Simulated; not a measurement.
# LiLuO2 (I4_1/amd): what size, symmetry and threads cost in G0W0

Wanted: scaling of time and memory of G0W0 for LiLuO2 (I4_1/amd), at one physical accuracy.

Method: G0W0 on LDA, plane waves, PAW.

In doubt: one-shot GW on d or f shells is unsure, so the values of those runs are not to be relied on.

## Step 1: The starting structure

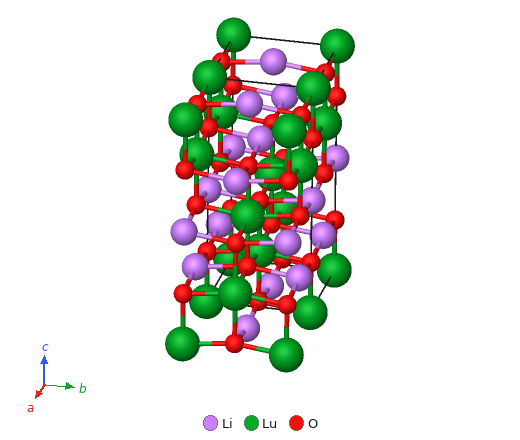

The cell as given, slightly off an axis (lithium purple, lutetium green, oxygen red). 2×1×1 cells are drawn. This picture shows the conventional cell, with its axes. Some periodic images of atoms are drawn too.

The cell and positions are those that the Materials Project relaxed with its own functionals (PBE, PBE+U or r2SCAN), kept fixed. Spin-orbit coupling is left out unless a step names it. The default PAW set here is soft_2. Its files were made with PBE.

## Step 2: 8 atoms (1×1×1 cells), 4×4×4 mesh

Now the one-shot GW correction: screening in the RPA, then the self-energy of the levels asked for.

input.yaml reads:

```yaml
crystal:
  lattice:
    - [-2.15480753, 2.15480753, 4.97801576]
    - [2.15480753, -2.15480753, 4.97801576]
    - [2.15480753, 2.15480753, -4.97801576]
  atoms:
    - { symbol: Li, position: [0.25, 0.75, 0.5] }
    - { symbol: Li, position: [0.5, 0.5, 0.0] }
    - { symbol: Lu, position: [0.0, 0.0, 0.0] }
    - { symbol: Lu, position: [0.75, 0.25, 0.5] }
    - { symbol: O, position: [0.7761187, 0.7761187, 0.0] }
    - { symbol: O, position: [0.2238813, 0.2238813, 0.0] }
    - { symbol: O, position: [0.5261187, 0.0261187, 0.5] }
    - { symbol: O, position: [0.9738813, 0.4738813, 0.5] }
kpoints:
  mp_grid: { grid: [4, 4, 4] }
hamiltonian:
  xc: lda
scf:
  occupations: { method: fixed }
gw:
  n_empty_bands: 97
  ecut_chi: 60.0
  qp_bands: [v1, c1]
  qp_kpoints: band_edges
  screening: { model: contour_deformation }
```

Launch:

```
$ dft run input.yaml --threads 16 --pin off --max-ram 36864MiB --backend cpu --events-out ev --progress --plain --runs-dir out
```

Numbers of over 12 decimals in the logs are rounded to 6 here.

The program printed:

```text
Engine: dft, aarch64-unknown-linux-gnu
Pseudopotentials: kind: paw
Pseudopotential: Li, paw, valence charge 3, recommended cutoff 420 eV (normal), Li.paw
Pseudopotential: Lu, paw, valence charge 25, recommended cutoff 420 eV (normal), Lu.paw
Pseudopotential: O, paw, valence charge 6, recommended cutoff 420 eV (normal), O.paw
Functional definition: SPW92
  exchange = slater_x
  correlation = pw_c
Crystal: 8 atoms, lattice volume = 92.456 Å³
Basis set: ecut = 420 eV, 1777 PW (Γ)
Bands: 48, of which v1, the nominal top of the filled ones, is band 40 counted from 1 (39 counted from 0)
Symmetry: 16 space group operations
Space group: I41/amd (ITA 141), of the structure as read, at distance tolerance 4.5e-5 Å
k-points: 13 of 64
Non-local potential: Li, projectors of the file, l = 0: 3, l = 1: 2, l = 2: 1
Non-local potential: Lu, projectors of the file, l = 0: 3, l = 1: 2, l = 2: 2, l = 3: 3
Non-local potential: O, projectors of the file, l = 0: 2, l = 1: 2, l = 2: 1
PAW form: soft (Blöchl's): semilocal exchange-correlation on the pseudo side does not see the compensation charge
PAW frozen core: Lu, regenerated for the run's functional, and the local potential with it (the file was generated under x = pbe(κ = 0.804, μ = 0.219515), c = pbe(β = 0.066725))
PAW frozen core: O, regenerated for the run's functional, and the local potential with it (the file was generated under x = pbe(κ = 0.804, μ = 0.219515), c = pbe(β = 0.066725))
PAW one-centre angular grid: Li, 110 points (default); XC on 64 Gauss nodes
PAW one-centre angular grid: Lu, 590 points (default); XC on 64 Gauss nodes
PAW one-centre angular grid: O, 110 points (default); XC on 64 Gauss nodes
Initial density: superposition of atomic densities (neutral atoms: chi_scale 0, normalization atom), corrected by the library's trained network
Initial wavefunctions: pseudopotential atomic-orbital guess
Functional: x = slater, c = lda
SCF iter   1: F=—  HF=-31624.647077 eV  |F-HF|=—  |Δ(HF+E_count)|=         —  Δρ=1.71e-2  dr2=2.52e-1  ethr=1.77e-3  ⟨swp⟩=5.6  Hψ=2346  notcnv=0  defer=62
preconditioner: auto → Resta (q_TF=auto, 2.663 Å⁻¹)  ε∞=6.6  [insulator: Δε(μ)=3.844 eV  Ē_g=13.857 eV  n_scr=32 (ndim 8)  ℏωp=32.8 eV  f_vac=0.062  ε∞_Penn≈6.6]
SCF iter   2: F=—  HF=-31624.570952 eV  |F-HF|=—  |Δ(HF+E_count)|=   7.61e-2  Δρ=4.53e-3  dr2=6.89e-3  ethr=3.16e-4  ⟨swp⟩=3.5  Hψ=1304  notcnv=0  defer=78
SCF iter   3: F=—  HF=-31624.568303 eV  |F-HF|=—  |Δ(HF+E_count)|=   2.65e-3  Δρ=2.17e-3  dr2=2.17e-3  ethr=8.62e-6  ⟨swp⟩=3.5  Hψ=1521  notcnv=0  defer=78
SCF iter   4: F=—  HF=-31624.567704 eV  |F-HF|=—  |Δ(HF+E_count)|=   5.98e-4  Δρ=1.19e-3  dr2=9.10e-4  ethr=2.72e-6  ⟨swp⟩=3.1  Hψ=1376  notcnv=0  defer=78
SCF iter   5: F=—  HF=-31624.567032 eV  |F-HF|=—  |Δ(HF+E_count)|=   6.72e-4  Δρ=2.95e-4  dr2=8.04e-5  ethr=1.14e-6  ⟨swp⟩=3.0  Hψ=1492  notcnv=0  defer=78
SCF iter   6: F=—  HF=-31624.567025 eV  |F-HF|=—  |Δ(HF+E_count)|=   7.27e-6  Δρ=1.36e-4  dr2=1.01e-5  ethr=1.01e-7  ⟨swp⟩=2.1  Hψ=1105  notcnv=0  defer=74
SCF iter   7: F=—  HF=-31624.567025 eV  |F-HF|=—  |Δ(HF+E_count)|=   4.40e-7  Δρ=5.79e-5  dr2=2.09e-6  ethr=1.26e-8  ⟨swp⟩=2.8  Hψ=1176  notcnv=0  defer=73
SCF iter   8: F=-31624.567024 eV  HF=-31624.567024 eV  |F-HF|=3.04e-8  |Δ(HF+E_count)|=   5.63e-7  Δρ=8.54e-6  dr2=5.22e-8  ethr=1.25e-10  ⟨swp⟩=13.5  Hψ=4187  notcnv=0
SCF 1 converged in 8 iterations: F = -31624.567024 eV  dr2 = 5.22e-8
[...]
NSCF: frozen V_eff on 13 k-points
G₀W₀ screening: q 1/13
[... further progress lines ...]
NSCF: frozen V_eff on 1 k-points
NSCF: frozen V_eff on 1 k-points
SCF converged after 8 iterations
Free energy (F): -31624.567024 eV
Harris-Foulkes:  -31624.567024 eV  (|F-HF|=3.04e-8)
Internal energy: -31624.567024 eV  (E = F + TS)
E sigma→0 (E₀):  -31624.567024 eV
Fermi energy:    9.728906 eV
--- Per-component energies (eV) ---
  E_band       = -124.470050
  E_kinetic    = 1591.409855
  E_local      = -15963.853404  (includes V_loc(G=0)·N_el)
  E_nonlocal   = 1310.495345
  E_hartree    = 6673.529971
  E_xc         = -750.937503
  E_vxc        = -925.479223  (∫ρ·V_xc dr)
  E_paw        = -14900.168726  (= ΣΔE_a)
  E_vpaw       = 515.877939  (= ΣTr[D̂ρ^β])
  E_aug_tail   = 0.009933  (compensation charges beyond the density's cutoff)
  E_ewald      = -9590.077451
  E_core_change = 5.024956  (= ΣΔE_core)
  E_smearing   = -0.000000  (= −TS)
  E_closure    = -0.000000  (closes the sum)
  Σ components = -31624.567024   (vs F -31624.567024, Δ=0.00e0)
--- Band table (eV; the first three rows and the last of 13) ---
  k-point 0: bands = [... 36 lower, 9.0409, 9.4791, 9.7289, 9.7289, 13.6832, 14.0658, 15.8604, 15.8604, ... 4 higher]
  k-point 1: bands = [... 36 lower, 8.6894, 8.7675, 8.9782, 9.3013, 15.0545, 15.6232, 15.8659, 15.9245, ... 4 higher]
  k-point 2: bands = [... 36 lower, 8.3567, 8.3567, 9.0738, 9.0738, 15.6890, 15.6890, 16.6854, 16.6854, ... 4 higher]
  k-point 12: bands = [... 36 lower, 8.9882, 8.9882, 9.6425, 9.6425, 14.4591, 14.4591, 15.0582, 15.0582, ... 4 higher]
--- G₀W₀: contour deformation, 6 samples at zero and on the imaginary axis and 1 off it, 64 q-points, 97 empty bands' worth ---
  eigenvalues of the whole cell's RPA ε∞ on this k-mesh (on a slab, of 1 + 4πα/V) = 3.8914, 3.8914, 3.9499; static W/v taken at q = 0 is 0.255945
  bands read: the sum over 137 bands ends inside a degenerate multiplet in 4 slots, whose members it reads at an even weight; the widest, k=2: bands 137 to 138 (counted from 1) at 1/2 each
  gw.qp_kpoints: band_edges: 9 of 13 stored k-points solved, in 1 pass; an edge of the gap read off the rows below is read off those points alone
    valence top: of the k-points left out ik 11 came nearest to being solved in a further pass, in band 40 (counted from 1, as in the quasiparticle table): it holds the edge there only if its correction is more favourable than any solved in that band by at least 0.567 eV; those differ by 0.263 eV
    conduction bottom: of the k-points left out ik 11 came nearest to being solved in a further pass, in band 41 (counted from 1, as in the quasiparticle table): it holds the edge there only if its correction is more favourable than any solved in that band by at least 1.237 eV; those differ by 0.673 eV
    ik  band        ε_KS         Σx   Σc(E_QP)       V_xc       Z   E_QP_lin       E_QP  E_QP is
     0    40      9.7289   -43.3666     6.1657   -35.5639  0.7712     8.0566     8.0919  root
     0    41     13.6832    -7.8086    -3.8308   -12.6889  0.8379    14.7417    14.7327  root
     1    40      9.3013   -44.0956     6.2327   -36.0315  0.7675     7.4224     7.4699  root
     1    41     15.0545    -8.1371    -3.8731   -13.2408  0.8292    16.2992    16.2851  root
     3    40      9.6258   -43.3420     6.1938   -35.4922  0.7709     7.9331     7.9698  root
     3    41     14.6528    -8.3786    -3.8053   -13.3740  0.8302    15.8554    15.8429  root
     5    40      9.5346   -43.4028     6.2348   -35.4900  0.7706     7.8183     7.8565  root
     5    41     15.2158   -10.7624    -3.9943   -16.4791  0.8208    16.9685    16.9382  root
     6    40      9.2602   -44.1625     6.2672   -36.0539  0.7669     7.3701     7.4187  root
     6    41     15.0806    -9.6689    -3.9018   -15.2008  0.8216    16.7371    16.7107  root
     8    40      9.6854   -42.8977     6.1429   -35.1464  0.7712     8.0430     8.0771  root
     8    41     14.3329    -8.4644    -4.1086   -14.1554  0.8347    15.9379    15.9152  root
     9    40      9.5679   -43.0260     6.1877   -35.1959  0.7710     7.8893     7.9255  root
     9    41     14.6277    -9.8889    -3.8654   -15.3365  0.8272    16.2329    16.2098  root
    10    40      9.5384   -43.4308     6.2374   -35.5145  0.7706     7.8212     7.8595  root
    10    41     15.1235   -10.2342    -4.0206   -15.9240  0.8243    16.8205    16.7927  root
    12    40      9.6425   -42.4215     6.1210   -34.7221  0.7712     8.0312     8.0641  root
    12    41     14.4591   -10.6177    -3.6528   -15.8331  0.8244    16.0435    16.0216  root
```

Elapsed: 22 s, on 16 threads of Arm Neoverse N1, shared host; peak memory 0.95 GiB; 4.5 min of CPU time.

This step gave:

| Item | Value |
| --- | --- |
| bands summed | 137 |
| RPA ε∞ on this mesh (eigenvalues) | 3.891, 3.891, 3.950 |
| plane waves in the screening matrix | 103 |
| q-points in the mesh | 64 |
| G0W0 gap on the mesh | 6.641 eV |
| k of the valence top | 0, 0, 0 |
| k of the conduction bottom | 0, 0, 0 |
| starting gap on the mesh | 3.954 eV |
| Z at the valence top | 0.7712 |
| Z at the conduction bottom | 0.8379 |
| least direct G0W0 gap on the computed points | 6.641 eV |

The gap on the mesh goes from 3.95 eV to 6.64 eV, a correction of +2.69 eV. Between the two edge states, bare exchange in place of the xc potential would open the gap by 12.68 eV, and correlation takes back 10.00 eV.

## Step 3: No symmetry, 4×4×4 mesh

input.yaml: that of step 2 with these lines changed.

```diff
@@ -14,2 +14,3 @@
     - { symbol: O, position: [0.9738813, 0.4738813, 0.5] }
+  symmetry: { detect: false }
 kpoints:
```

The program printed:

```text
[...]
Crystal: 8 atoms, lattice volume = 92.456 Å³
Basis set: ecut = 420 eV, 1777 PW (Γ)
Bands: 48, of which v1, the nominal top of the filled ones, is band 40 counted from 1 (39 counted from 0)
Symmetry: 1 space group operations
k-points: 36 of 64 (time reversal used)
[...]
6    41     14.6527    -8.3786    -3.8053   -13.3740  0.8302    15.8554    15.8429  root
[...]
32    40      9.5679   -43.0262     6.1877   -35.1960  0.7710     7.8892     7.9254  root
    32    41     14.6277    -9.8889    -3.8654   -15.3365  0.8272    16.2330    16.2098  root
    35    40      9.6424   -42.4216     6.1210   -34.7222  0.7712     8.0311     8.0640  root
    35    41     14.4591   -10.6177    -3.6528   -15.8331  0.8244    16.0435    16.0216  root
[key lines of the parts left out:]
SCF converged after 8 iterations
Free energy (F): -31624.567024 eV
Fermi energy:    9.728850 eV
```

Elapsed: 2.2 min, on 16 threads; peak memory 1.8 GiB.

Numbers from this step:

* bands summed: 137
* RPA ε∞ on this mesh (eigenvalues): 3.891, 3.891, 3.950
* plane waves in the screening matrix: 103
* G0W0 gap on the mesh: 6.641 eV
* k of the valence top: 0, 0, 0
* k of the conduction bottom: 0, 0, 0
* starting gap on the mesh: 3.954 eV
* least direct G0W0 gap on the computed points: 6.641 eV

Against the run with 4×4×4 mesh, 97 empty bands, screening to 60 eV, the gap moves by +0.0001 eV.

## Step 4: 1 thread, 4×4×4 mesh

input.yaml: that of step 3 with these lines changed.

```diff
@@ -14,3 +14,2 @@
     - { symbol: O, position: [0.9738813, 0.4738813, 0.5] }
-  symmetry: { detect: false }
 kpoints:
```

Launch:

```
$ dft run input.yaml --threads 1 --pin off --max-ram 36864MiB --backend cpu --events-out ev --progress --plain --runs-dir out
```

The program printed:

```text
[...]
Crystal: 8 atoms, lattice volume = 92.456 Å³
Basis set: ecut = 420 eV, 1777 PW (Γ)
Bands: 48, of which v1, the nominal top of the filled ones, is band 40 counted from 1 (39 counted from 0)
Symmetry: 16 space group operations
[...]
k-points: 13 of 64
[...]
5    41     15.2158   -10.7624    -3.9943   -16.4791  0.8208    16.9685    16.9382  root
[...]
10    40      9.5384   -43.4308     6.2374   -35.5145  0.7706     7.8212     7.8595  root
    10    41     15.1235   -10.2342    -4.0206   -15.9240  0.8243    16.8205    16.7927  root
    12    40      9.6425   -42.4215     6.1210   -34.7221  0.7712     8.0312     8.0641  root
    12    41     14.4591   -10.6177    -3.6528   -15.8331  0.8244    16.0435    16.0216  root
[key lines of the parts left out:]
SCF converged after 8 iterations
Free energy (F): -31624.567024 eV
Fermi energy:    9.728906 eV
```

Run time: 3.9 min. Hardware: 1 thread; peak memory 0.42 GiB.

This step gave:

```yaml
bands_summed: 137
rpa_eps_infinity_on_this_mesh_eigenvalues: 3.891, 3.891, 3.950
plane_waves_in_the_screening_matrix: 103
g0w0_gap_on_the_mesh: 6.641 eV
k_of_the_valence_top: 0, 0, 0
k_of_the_conduction_bottom: 0, 0, 0
starting_gap_on_the_mesh: 3.954 eV
least_direct_g0w0_gap_on_the_computed_points: 6.641 eV
```

Against the run with 4×4×4 mesh, 97 empty bands, screening to 60 eV, the gap moves by +0.000 eV.

## Step 5: 2 threads, 4×4×4 mesh

input.yaml is that of step 4.

Launch:

```
$ dft run input.yaml --threads 2 --pin off --max-ram 36864MiB --backend cpu --events-out ev --progress --plain --runs-dir out
```

The program printed:

```text
[...]
Crystal: 8 atoms, lattice volume = 92.456 Å³
Basis set: ecut = 420 eV, 1777 PW (Γ)
Bands: 48, of which v1, the nominal top of the filled ones, is band 40 counted from 1 (39 counted from 0)
Symmetry: 16 space group operations
[...]
k-points: 13 of 64
[...]
5    41     15.2158   -10.7624    -3.9943   -16.4791  0.8208    16.9685    16.9382  root
[...]
10    40      9.5384   -43.4308     6.2374   -35.5145  0.7706     7.8212     7.8595  root
    10    41     15.1235   -10.2342    -4.0206   -15.9240  0.8243    16.8205    16.7927  root
    12    40      9.6425   -42.4215     6.1210   -34.7221  0.7712     8.0312     8.0641  root
    12    41     14.4591   -10.6177    -3.6528   -15.8331  0.8244    16.0435    16.0216  root
[key lines of the parts left out:]
SCF converged after 8 iterations
Free energy (F): -31624.567024 eV
Fermi energy:    9.728906 eV
```

Run time: 2 min. Hardware: 2 threads; peak memory 0.43 GiB.

(Unchanged from step 4.)

Against the run with 4×4×4 mesh, 97 empty bands, screening to 60 eV, the gap moves by +0.000 eV.

## Step 6: 4 threads, 4×4×4 mesh

input.yaml is that of step 5.

Launch:

```
$ dft run input.yaml --threads 4 --pin off --max-ram 36864MiB --backend cpu --events-out ev --progress --plain --runs-dir out
```

The program printed:

```text
[...]
Crystal: 8 atoms, lattice volume = 92.456 Å³
Basis set: ecut = 420 eV, 1777 PW (Γ)
Bands: 48, of which v1, the nominal top of the filled ones, is band 40 counted from 1 (39 counted from 0)
Symmetry: 16 space group operations
[...]
k-points: 13 of 64
[...]
5    41     15.2158   -10.7624    -3.9943   -16.4791  0.8208    16.9685    16.9382  root
[...]
10    40      9.5384   -43.4308     6.2374   -35.5145  0.7706     7.8212     7.8595  root
    10    41     15.1235   -10.2342    -4.0206   -15.9240  0.8243    16.8205    16.7927  root
    12    40      9.6425   -42.4215     6.1210   -34.7221  0.7712     8.0312     8.0641  root
    12    41     14.4591   -10.6177    -3.6528   -15.8331  0.8244    16.0435    16.0216  root
[key lines of the parts left out:]
SCF converged after 8 iterations
Free energy (F): -31624.567024 eV
Fermi energy:    9.728906 eV
```

It took 64 s on 4 threads; peak memory 0.52 GiB.

(Unchanged from step 4.)

Against the run with 4×4×4 mesh, 97 empty bands, screening to 60 eV, the gap moves by +0.000 eV.

## Step 7: 8 threads, 4×4×4 mesh

input.yaml is that of step 6.

Launch:

```
$ dft run input.yaml --threads 8 --pin off --max-ram 36864MiB --backend cpu --events-out ev --progress --plain --runs-dir out
```

The program printed:

```text
[...]
Crystal: 8 atoms, lattice volume = 92.456 Å³
Basis set: ecut = 420 eV, 1777 PW (Γ)
Bands: 48, of which v1, the nominal top of the filled ones, is band 40 counted from 1 (39 counted from 0)
Symmetry: 16 space group operations
[...]
k-points: 13 of 64
[...]
5    41     15.2158   -10.7624    -3.9943   -16.4791  0.8208    16.9685    16.9382  root
[...]
10    40      9.5384   -43.4308     6.2374   -35.5145  0.7706     7.8212     7.8595  root
    10    41     15.1235   -10.2342    -4.0206   -15.9240  0.8243    16.8205    16.7927  root
    12    40      9.6425   -42.4215     6.1210   -34.7221  0.7712     8.0312     8.0641  root
    12    41     14.4591   -10.6177    -3.6528   -15.8331  0.8244    16.0435    16.0216  root
[key lines of the parts left out:]
SCF converged after 8 iterations
Free energy (F): -31624.567024 eV
Fermi energy:    9.728906 eV
```

Run time: 34 s. Hardware: 8 threads; peak memory 0.72 GiB; 4.1 min of CPU time.

This step gave:

- bands summed: 137
- RPA ε∞ on this mesh (eigenvalues): 3.891, 3.891, 3.950
- plane waves in the screening matrix: 103
- G0W0 gap on the mesh: 6.641 eV
- k of the valence top: 0, 0, 0
- k of the conduction bottom: 0, 0, 0
- starting gap on the mesh: 3.954 eV
- least direct G0W0 gap on the computed points: 6.641 eV

Against the run with 4×4×4 mesh, 97 empty bands, screening to 60 eV, the gap moves by +0.000 eV.

## Step 8: 16 atoms (2×1×1 cells), 2×4×4 mesh

input.yaml reads:

```yaml
crystal:
  lattice:
    - [-4.30961506, 4.30961506, 9.95603152]
    - [2.15480753, -2.15480753, 4.97801576]
    - [2.15480753, 2.15480753, -4.97801576]
  atoms:
    - { symbol: Li, position: [0.125, 0.75, 0.5] }
    - { symbol: Li, position: [0.25, 0.5, 0.0] }
    - { symbol: Lu, position: [0.0, 0.0, 0.0] }
    - { symbol: Lu, position: [0.375, 0.25, 0.5] }
    - { symbol: O, position: [0.38805935, 0.7761187, 0.0] }
    - { symbol: O, position: [0.11194065, 0.2238813, 0.0] }
    - { symbol: O, position: [0.26305935, 0.0261187, 0.5] }
    - { symbol: O, position: [0.48694065, 0.4738813, 0.5] }
    - { symbol: Li, position: [0.625, 0.75, 0.5] }
    - { symbol: Li, position: [0.75, 0.5, 0.0] }
    - { symbol: Lu, position: [0.5, 0.0, 0.0] }
    - { symbol: Lu, position: [0.875, 0.25, 0.5] }
    - { symbol: O, position: [0.88805935, 0.7761187, 0.0] }
    - { symbol: O, position: [0.61194065, 0.2238813, 0.0] }
    - { symbol: O, position: [0.76305935, 0.0261187, 0.5] }
    - { symbol: O, position: [0.98694065, 0.4738813, 0.5] }
kpoints:
  mp_grid: { grid: [2, 4, 4] }
hamiltonian:
  xc: lda
scf:
  occupations: { method: fixed }
gw:
  n_empty_bands: 194
  ecut_chi: 60.0
  qp_bands: [v1, c1]
  qp_kpoints: band_edges
  screening: { model: contour_deformation }
```

Launch:

```
$ dft run input.yaml --threads 16 --pin off --max-ram 36864MiB --backend cpu --events-out ev --progress --plain --runs-dir out
```

The program printed:

```text
[...]
Crystal: 16 atoms, lattice volume = 184.911 Å³
Basis set: ecut = 420 eV, 3587 PW (Γ)
Bands: 96, of which v1, the nominal top of the filled ones, is band 80 counted from 1 (79 counted from 0)
Symmetry: 8 space group operations
[...]
k-points: 14 of 32
[...]
3    81     14.6527    -8.3786    -3.8053   -13.3740  0.8302    15.8554    15.8429  root
[...]
12    80      9.6853   -42.8988     6.1431   -35.1473  0.7712     8.0427     8.0768  root
    12    81     14.3329    -8.4644    -4.1083   -14.1554  0.8347    15.9383    15.9156  root
    13    80      9.5678   -43.0274     6.1877   -35.1970  0.7710     7.8889     7.9252  root
    13    81     14.6277    -9.8889    -3.8656   -15.3365  0.8272    16.2328    16.2096  root
[key lines of the parts left out:]
SCF converged after 9 iterations
Free energy (F): -63249.134048 eV
Fermi energy:    9.728820 eV
```

Elapsed: 2.2 min, on 16 threads; peak memory 3.1 GiB.

Numbers from this step:

| Quantity | Value |
| --- | --- |
| bands summed | 274 |
| RPA ε∞ on this mesh (eigenvalues) | 3.891, 3.891, 3.950 |
| plane waves in the screening matrix | 201 |
| G0W0 gap on the mesh | 6.641 eV |
| k of the valence top | 0, 0, 0 |
| k of the conduction bottom | 0, 0, 0 |
| starting gap on the mesh | 3.954 eV |
| least direct G0W0 gap on the computed points | 6.641 eV |

The gap on the mesh goes from 3.95 eV to 6.64 eV, a correction of +2.69 eV. Between the two edge states, bare exchange in place of the xc potential would open the gap by 12.68 eV, and correlation takes back 10.00 eV.

(Part 1 of 2 ends here.)

[Paths, hosts, dates, memory and timing lines, banners, echoed tables and standing remarks are left out of the program output.]

[Logs are printed without paths, hosts, clocks, repeated set-up lines and the standing remarks that a program may print on its own settings, such as how far it seeks lower states.]

[Runs of the session that timed out or met a known fault of the program may be left out.]

[Cells called generated may have been cut or substituted from an entry of the Crystallography Open Database or the Materials Project.]

[Hosts, paths, dates, database ids (printed as entryN), source tags and the programs' standing remarks are cut or masked in the printed files.]
